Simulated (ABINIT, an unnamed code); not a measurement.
Two runs on Ba2H6Os (Fm-3m).

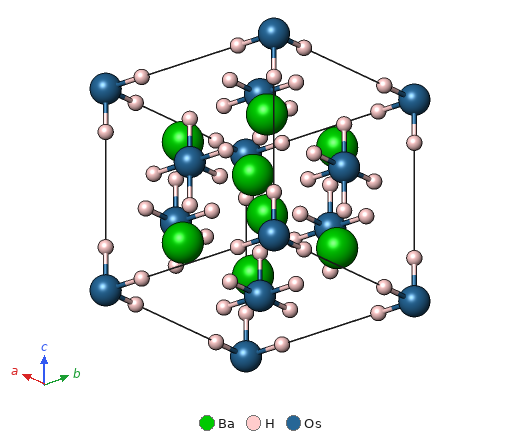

The structure (barium green, hydrogen pink, osmium blue). Some periodic images of atoms are drawn too.

```cif
data_structure
_symmetry_space_group_name_H-M 'P 1'
_symmetry_Int_Tables_number 1
_cell_length_a 5.7222
_cell_length_b 5.7222
_cell_length_c 5.7222
_cell_angle_alpha 60.000
_cell_angle_beta 60.000
_cell_angle_gamma 60.000
_cell_volume 132.49
loop_
_atom_site_label
_atom_site_type_symbol
_atom_site_fract_x
_atom_site_fract_y
_atom_site_fract_z
_atom_site_occupancy
Ba1 Ba 0.75000 0.75000 0.75000 1
Ba2 Ba 0.25000 0.25000 0.25000 1
H3 H 0.78592 0.78592 0.21408 1
H4 H 0.21408 0.78592 0.21408 1
H5 H 0.78592 0.21408 0.21408 1
H6 H 0.21408 0.21408 0.78592 1
H7 H 0.78592 0.21408 0.78592 1
H8 H 0.21408 0.78592 0.78592 1
Os9 Os 0.00000 0.00000 0.00000 1
```

The cell and positions are those that the Materials Project relaxed with its own functionals (PBE, PBE+U or r2SCAN), kept fixed. Spin-orbit coupling is left out unless a run names it.

The first (ABINIT, G0W0 on LDA, norm-conserving files, 2×2×2 mesh, 108 bands, screening to 114.3 eV, Godby-Needs plasmon pole) moved the gap on the mesh from 1.78 eV to 2.61 eV.

**Question.** What gap does the second give (ABINIT, G0W0 on LDA, norm-conserving files, 2×2×2 mesh, 108 bands, screening to 114.3 eV, Engel-Farid plasmon pole)?

2.62 eV, that is +0.02 eV from the first. These two treatments agree here; that need not hold for other pole counts or grids.

In the G0W0 run levels were corrected at 2 k points alone, so a gap called «on the mesh» is the least over those, and an edge elsewhere would be missed.

The 2×2×2 mesh is coarse for this cell, which bears on the long-range parts of exchange and screening.

Wall times in the study that this comes from, which may hold more runs than are used here (ABINIT, LDA, Ba2H6Os, 9 atoms, cutoff 33 Ha), on shared hosts:

| run | k-mesh | bands | screening cutoff | frequencies | hardware | runs | wall time |
| --- | --- | --- | --- | --- | --- | --- | --- |
| SCF | 4×4×4 | – | – | – | 4 MPI ranks of Intel Xeon 6975P-C (Granite Rapids) | 1 | 21 s |
| states at fixed density | 2×2×2 | 258 | – | – | 3 MPI ranks of Intel Xeon 6975P-C (Granite Rapids) | 1 | 96 s |
| screening | 2×2×2 | 108 | 4.2 Ha | plasmon pole | 4 MPI ranks of Intel Xeon 6975P-C (Granite Rapids) | 1 | 18 s |
| G0W0 self-energy | 2×2×2 | 108 | 4.2 Ha | plasmon pole | 4 MPI ranks of Intel Xeon 6975P-C (Granite Rapids) | 2 | 6.1 to 7.5 s each |

Each time is that of one step. Some steps read the files of earlier runs, which need not all be listed here.

[Paths, hosts, dates, memory and timing lines, banners, echoed tables and standing remarks are left out of the program output.]

[Logs are printed without paths, hosts, clocks, repeated set-up lines and the standing remarks that a program may print on its own settings, such as how far it seeks lower states.]

[Runs of the session that timed out or met a known fault of the program may be left out.]

[Hosts, paths, dates, database ids (printed as entryN), source tags and the programs' standing remarks are cut or masked in the printed files.]

[G0W0 gaps are taken among the corrected bands and points alone; a level outside them can change the order at an edge.]

[Where the unnamed code stands beside ABINIT at settings called matched, ABINIT's density can come from a denser mesh and the files from another edition; pairs whose starting gaps differed by over 0.03 eV were left out, so agreement reads better than it is.]
